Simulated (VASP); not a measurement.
# Band structure of CsAuBr₃

CsAuBr₃, tetragonal, space group I4/mmm (No. 139), a = 7.759 Å and c = 11.308 Å. The bands below were computed with LDA in VASP (3 × 3 × 3 k-points). Dots are the computed points. Zero is the top of the valence band.

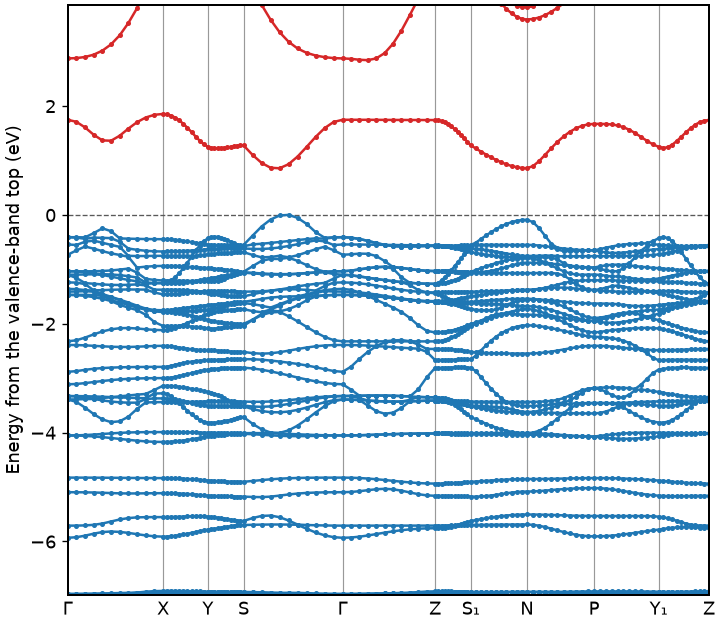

Along this path the valence-band top lies between S and Γ (about 45 % of the way from S) and the conduction-band bottom between S and Γ (about 36 % of the way from S). That makes an indirect gap of 0.86 eV. Vertical transitions start at 0.87 eV, between S and Γ (about 36 % of the way from S). Another minimum, at N, lies only 2 meV higher. The uppermost set of filled bands, 23 in number, spans 4.2 eV on these lines. A gap of 0.7 eV parts them from the next set. Spin–orbit coupling is left out; with Au in the crystal it would split and shift some of these bands, gaps included.

Cost of the run (VASP, SCF and bands, LDA, CsAuBr3, 10 atoms, k-mesh 3×3×3, cutoff 400 eV): 2.5 min of wall time on 8 MPI ranks of Intel Xeon 6975P-C (Granite Rapids), shared host.
